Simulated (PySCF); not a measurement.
# SrO (SMILES [O][Sr]): r2SCAN/def2-TZVPP (core potential)

What is the vertical ionisation energy of SrO at r2SCAN/def2-TZVPP (core potential)? Input form: a Python script.

The results are computed with PySCF 2.14.0.

4 further runs of the same task are left out: 4 set aside as unsound or not needed. Runs told in other sessions of the task aren't counted.

**1. The system as given**

SrO has 2 atoms, charge 0, and is taken as a singlet. As SMILES, `[O][Sr]`. The shape comes from GFN2-xTB, which is rough for such elements, and wasn't checked as a minimum.

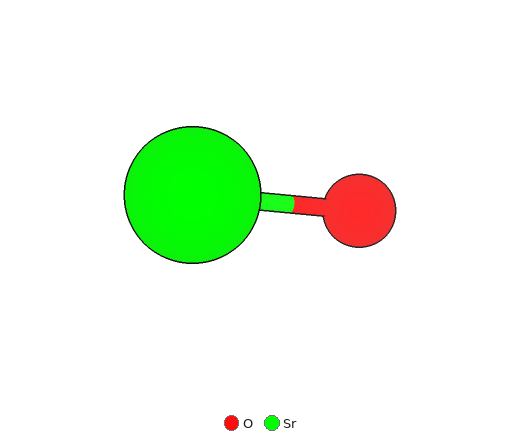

Viewed from a chosen angle; oxygen red, strontium green.

**2. A single-point energy at r2SCAN/def2-TZVPP (core potential)**

Input file run.py:

```python
from pyscf import gto, dft

molecule = gto.M(
    atom=[
    ('O', (0.000000, 0.000000, 0.000000)),
    ('Sr', (0.000000, 0.000000, 2.003170)),
],
    max_memory=1860,
    ecp={'Sr': 'def2-svp'},
    verbose=4,
    spin=0,
    basis='def2-tzvpp',
    charge=0,
)

myscf = dft.RKS(molecule)
myscf.xc = 'r2scan'
myscf.grids.level = 5
myscf.conv_tol = 1e-10
myscf.kernel()
if not myscf.converged:
    myscf = myscf.newton().run(myscf.mo_coeff, myscf.mo_occ)

e_final = myscf.e_tot
print('E = %.10f Eh' % e_final)
```

The run is started by

```
$ OMP_NUM_THREADS=1 python run.py
```

Standard output:

```text
PySCF version 2.14.0

[INPUT] num. atoms = 2
[INPUT] num. electrons = 18
[INPUT] charge = 0
[INPUT] spin (= nelec alpha-beta = 2S) = 0
[INPUT] symmetry False subgroup None
[INPUT] Mole.unit = angstrom
[INPUT] Symbol           X                Y                Z      unit          X                Y                Z       unit  Magmom
[INPUT]  1 O      0.000000000000   0.000000000000   0.000000000000 AA    0.000000000000   0.000000000000   0.000000000000 Bohr   0.0
[INPUT]  2 Sr     0.000000000000   0.000000000000   2.003170000000 AA    0.000000000000   0.000000000000   3.785442680945 Bohr   0.0

nuclear repulsion = 21.1335916939651
number of shells = 25
number of NR pGTOs = 106
number of NR cGTOs = 71
basis = def2-tzvpp
ecp = {'Sr': 'def2-svp'}

******** <class 'pyscf.dft.rks.RKS'> ********
method = RKS
initial guess = minao
damping factor = 0
level_shift factor = 0
DIIS = <class 'pyscf.scf.diis.CDIIS'>
diis_start_cycle = 1
diis_space = 8
diis_damp = 0
SCF conv_tol = 1e-10
SCF conv_tol_grad = None
SCF max_cycles = 50
direct_scf = True
direct_scf_tol = 1e-13
XC library pyscf.dft.libxc version 7.0.0
    S. Lehtola, C. Steigemann, M. J.T. Oliveira, and M. A.L. Marques.,  SoftwareX 7, 1–5 (2018)
XC functionals = r2scan
    J. W. Furness, A. D. Kaplan, J. Ning, J. P. Perdew, and J. Sun.,  J. Phys. Chem. Lett. 11, 8208-8215 (2020)
    J. W. Furness, A. D. Kaplan, J. Ning, J. P. Perdew, and J. Sun.,  J. Phys. Chem. Lett. 11, 9248-9248 (2020)
    J. W. Furness, A. D. Kaplan, J. Ning, J. P. Perdew, and J. Sun.,  J. Phys. Chem. Lett. 11, 8208-8215 (2020)
    J. W. Furness, A. D. Kaplan, J. Ning, J. P. Perdew, and J. Sun.,  J. Phys. Chem. Lett. 11, 9248-9248 (2020)
radial grids:
    Treutler-Ahlrichs [JCP 102, 346 (1995); DOI:10.1063/1.469408] (M4) radial grids

becke partition: Becke, JCP 88, 2547 (1988); DOI:10.1063/1.454033
pruning grids: <function nwchem_prune>
grids dens level: 5
symmetrized grids: False
atomic radii adjust function: <function treutler_atomic_radii_adjust>
small_rho_cutoff = 0
Set gradient conv threshold to 1e-05
Initial guess from minao.
tot grids = 90304
init E= -104.200906224815
  HOMO = -0.559337138461564  LUMO = -0.258214658287404  gap/eV = 8.19396
cycle= 1 E= -105.459169982423  delta_E= -1.26  |g|=  1.4  |ddm|= 2.74
  HOMO = -0.0072020161256329  LUMO = 0.014857461101208  gap/eV = 0.60027
cycle= 2 E= -97.0351444170591  delta_E= 8.42  |g|= 3.17  |ddm|=  3.6
  HOMO = -0.372420211113999  LUMO = -0.0810529718381758  gap/eV = 7.92851
cycle= 3 E= -105.587706896072  delta_E= -8.55  |g|= 1.06  |ddm|= 3.53
  HOMO = -0.246611049160661  LUMO = -0.0966668881899224  gap/eV = 4.08019
cycle= 4 E= -105.859906383077  delta_E= -0.272  |g|= 0.43  |ddm|= 0.652
  HOMO = -0.103496550996484  LUMO = -0.0564729861205606  gap/eV = 1.27958
cycle= 5 E= -105.908105210921  delta_E= -0.0482  |g|= 0.179  |ddm|= 0.745
  HOMO = -0.123523325765918  LUMO = -0.0677133607322347  gap/eV = 1.51867
cycle= 6 E= -105.914897582872  delta_E= -0.00679  |g|= 0.0741  |ddm|= 0.117
  HOMO = -0.132661102274224  LUMO = -0.0711820738007916  gap/eV = 1.67293
cycle= 7 E= -105.915964077989  delta_E= -0.00107  |g|= 0.0216  |ddm|= 0.0567
  HOMO = -0.132493036155511  LUMO = -0.072529856202145  gap/eV = 1.63168
cycle= 8 E= -105.916029844247  delta_E= -6.58e-05  |g|= 0.0145  |ddm|= 0.0384
  HOMO = -0.133614317348195  LUMO = -0.0726659351370671  gap/eV = 1.65849
cycle= 9 E= -105.916082386823  delta_E= -5.25e-05  |g|= 0.00152  |ddm|= 0.0113
  HOMO = -0.133664732788492  LUMO = -0.0726013022336183  gap/eV = 1.66162
cycle= 10 E= -105.916082915321  delta_E= -5.28e-07  |g|= 0.000212  |ddm|= 0.00142
  HOMO = -0.133647276775536  LUMO = -0.0725821748468718  gap/eV = 1.66167
cycle= 11 E= -105.916082922539  delta_E= -7.22e-09  |g|= 0.000123  |ddm|= 0.000195
  HOMO = -0.133633459875218  LUMO = -0.0725738047482238  gap/eV = 1.66152
cycle= 12 E= -105.916082926231  delta_E= -3.69e-09  |g|= 1.82e-05  |ddm|= 0.000123
  HOMO = -0.133631338294841  LUMO = -0.0725721535792481  gap/eV = 1.66151
cycle= 13 E= -105.916082926318  delta_E= -8.72e-11  |g|= 1.46e-06  |ddm|= 2.81e-05
  HOMO = -0.133630521963878  LUMO = -0.0725718823904771  gap/eV = 1.66149
Extra cycle  E= -105.916082926305  delta_E= 1.33e-11  |g|= 7.78e-06  |ddm|= 8.35e-06
converged SCF energy = -105.916082926305
E = -105.9160829263 Eh
```

Wall time 10 s (1 thread of Arm Neoverse V1, shared host); peak memory 0.36 GiB.

**3. The doublet cation at the same level**

Input file calc.py:

```python
from pyscf import gto, dft

mol = gto.M(
    atom='''
O    0.000000   0.000000   0.000000
Sr   0.000000   0.000000   2.003170
''',
    ecp={'Sr': 'def2-svp'},
    max_memory=1860,
    charge=1,
    basis='def2-tzvpp',
    spin=1,
    verbose=3,
)

myscf = dft.UKS(mol)
myscf.xc = 'r2scan'
myscf.grids.level = 5
myscf.conv_tol = 1e-10
myscf.kernel()
if not myscf.converged:
    myscf = myscf.newton().run(myscf.mo_coeff, myscf.mo_occ)

energy = myscf.e_tot
print('E = %.10f Eh' % energy)
```

The run is started by

```
$ OMP_NUM_THREADS=1 python calc.py
```

Standard output:

```text
WARN: HOMO -0.559337138461563 >= LUMO -0.559337138461562

converged SCF energy = -105.677729930705  <S^2> = 0.75456467  2S+1 = 2.0045595
E = -105.6777299307 Eh
```

Wall time 36 s (1 thread of Arm Neoverse V1, shared host); peak memory 0.38 GiB.

**4. What came out**

Level: r2SCAN/def2-TZVPP (core potential).

| quantity | value |
| --- | --- |
| singlet SrO: total energy | -105.91608 Eh |
| singlet SrO: dipole moment | 8.68 D |
| singlet SrO: HOMO energy | -3.64 eV |
| singlet SrO: LUMO energy | -1.97 eV |
| singlet SrO: HOMO–LUMO gap | 1.66 eV |
| doublet cation: total energy | -105.67773 Eh |
| doublet cation: HOMO energy (highest over α and β) | -11.20 eV |
| doublet cation: LUMO energy (lowest over α and β) | -9.43 eV |
| doublet cation: ⟨S²⟩ | 0.755 |
| vertical ionisation energy (to the doublet cation) | 6.486 eV |

In words: Removing an electron at fixed nuclei costs 6.49 eV (626 kJ/mol). The negative HOMO energy of the first species, 3.64 eV, lies 2.85 eV below that difference.
